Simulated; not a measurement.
## Single-point calculation, with input and output: B2SiH4 (charge +1)

System: B2SiH4, charge +1, multiplicity 2.
Method: UKS wB97/def2-TZVPD.

Some settings of this run were made unusual or wrong on purpose. The geometry was changed on purpose from one at this level: PBE0-D4/def2-TZVP.

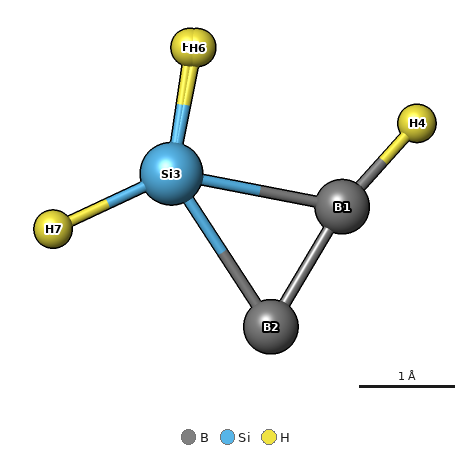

Figure 1. The input geometry (ball-and-stick view, seen at a tilt; atoms are numbered from 1 in the order of the input). Bond lengths as drawn: B–B 1.49 Å, B–H 1.25 Å, B–Si 1.87 to 1.93 Å, H–H 0.07 Å and H–Si 1.34 to 1.41 Å.

Input:
```yaml
crystal:
  periodic: [false, false, false]
  atoms:
    - {symbol: B, position_ang: [-1.016714, -0.104573, -0.564451]}
    - {symbol: B, position_ang: [0.299093, -0.725153, -0.884137]}
    - {symbol: Si, position_ang: [0.302356, 0.447527, 0.646685]}
    - {symbol: H, position_ang: [-2.237870, 0.124281, -0.398977]}
    - {symbol: H, position_ang: [-0.524757, 1.319914, 1.248187]}
    - {symbol: H, position_ang: [-0.574757, 1.319914, 1.198187]}
    - {symbol: H, position_ang: [1.664674, 0.333018, 1.005085]}
basis:
  gaussian: {orbitals: def2-TZVPD, nuclear_model: gaussian}
total_charge: 1
magnetization: {spin_polarized: true, initial_magnetization: 1}
hamiltonian: {xc: {name: wB97}}
accuracy: high
scf: {lower_state_search: full}
```

Run on 2 threads of Arm Neoverse V2, 23 GiB of memory available, shared host.

Launch command:
```bash
dft run in.yaml --threads 2 --pin off --events-out ev --progress --plain --max-ram 4352MiB
```

What the program printed:
```
Functional definition: wB97
  name "wB97"
  cite "Chai & Head-Gordon, J. Chem. Phys. 128, 084106 (2008) doi:10.1063/1.2834918"
  cite "Becke, J. Chem. Phys. 107, 8554 (1997) doi:10.1063/1.475007"
  parameter omega = 0.4/bohr
  parameter cx1 = 1.13116
  parameter cx2 = -2.74915
  parameter cx3 = 12.0900
  parameter cx4 = -5.71642
  parameter css1 = -2.55352
  parameter css2 = 11.8926
  parameter css3 = -26.9452
  parameter css4 = 17.0927
  parameter cos1 = 3.99051
  parameter cos2 = -17.0066
  parameter cos3 = 1.07292
  parameter cos4 = 8.88211
  # The coefficients of nought are those of the uniform gas.
  exchange = spin_sum(e_x_unif_sr(omega)*poly(b97_u_x, 1, cx1, cx2, cx3, cx4)) + exact_x_lr(omega)
  correlation = spin_sum(e_c_pw_same_spin*poly(b97_u_same, 1, css1, css2, css3, css4))
      + integral(e_c_pw_opposite_spin*poly(b97_u_opposite, 1, cos1, cos2, cos3, cos4))
2400 factors; integrals over basis functions are off by at most 3.7e-9 eV
726 factors; integrals over basis functions are off by at most 2.0e-9 eV
mean field evaluation 1: about -9115.0095 eV, gradient 2.4e1 eV
mean field evaluation 2: about -9115.0194 eV, gradient 2.4e1 eV
mean field evaluation 4: about -9118.7434 eV, gradient 2.7e0 eV
mean field evaluation 8: about -9118.8648 eV, gradient 3.2e-1 eV
mean field evaluation 16: about -9118.8740 eV, gradient 1.8e-2 eV
mean field evaluation 32: about -9118.8741 eV, gradient 6.2e-6 eV
mean field evaluation 64: about -9118.8740 eV, gradient 2.1e-2 eV
mean field evaluation 96: about -9077.2252 eV, gradient 1.0e2 eV
mean field -9118.87408841 eV, -335.1124417541 hartree, gradient 6.1e-8 eV, S^2 0.768597; 4 other end points of the search recorded, 1 dependent functions left out
reference -9118.87408700 eV, -335.1124417023 hartree; 14, 13 occupied and 138, 139 virtual orbitals, 2400 factors
Total energy: -9118.87408700 eV, -335.1124417023 hartree
```

What the run reported:

```tsv
quantity	value
outcome	converged
total energy	−9118.8741 eV
⟨S²⟩	0.769
SCF solution under orbital rotations	stable
wall time	76 s (CPU time 2.5 min)
peak memory	1.1 GiB
```

What went wrong:

The input was spoiled on purpose: two atoms are placed far too close. The program still converged; that alone doesn't make its numbers results for the intended system.
